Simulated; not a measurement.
# Structure of CdCu₂GeSe₄

CdCu₂GeSe₄, tetragonal, space group I4̄2m (No. 121), with a = 5.912 Å and c = 11.394 Å. This is the relaxed structure, by RPBE.

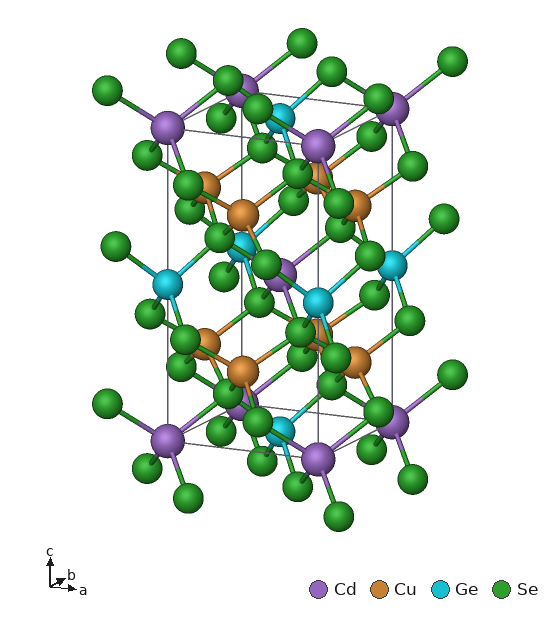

Thin lines mark the conventional cell. Atoms beyond the cell are drawn where they complete the neighbours of those inside.

Around each Cd lie four Se, at the corners of a tetrahedron, 2.73 Å away. Around each Cu lie four Se, at the corners of a tetrahedron, 2.47 Å away. Around each Ge lie four Se, at the corners of a tetrahedron, 2.47 Å away. No two CdSe₄ tetrahedra have an atom in common. The CuSe₄ tetrahedra share corners with one another. Each Se is bound to one Cd, two Cu and one Ge. Taken together, the bonds run through the whole crystal in three dimensions.

The conventional cell holds 2 formula units in 398.2 Å³, which makes a density of 5.24 g/cm³.

The run (cell relaxation, RPBE, CdCu2GeSe4, 8 atoms, k-mesh 8×8×8, cutoff 420 eV) took 80 s on 8 threads of Arm Neoverse V2, shared host.
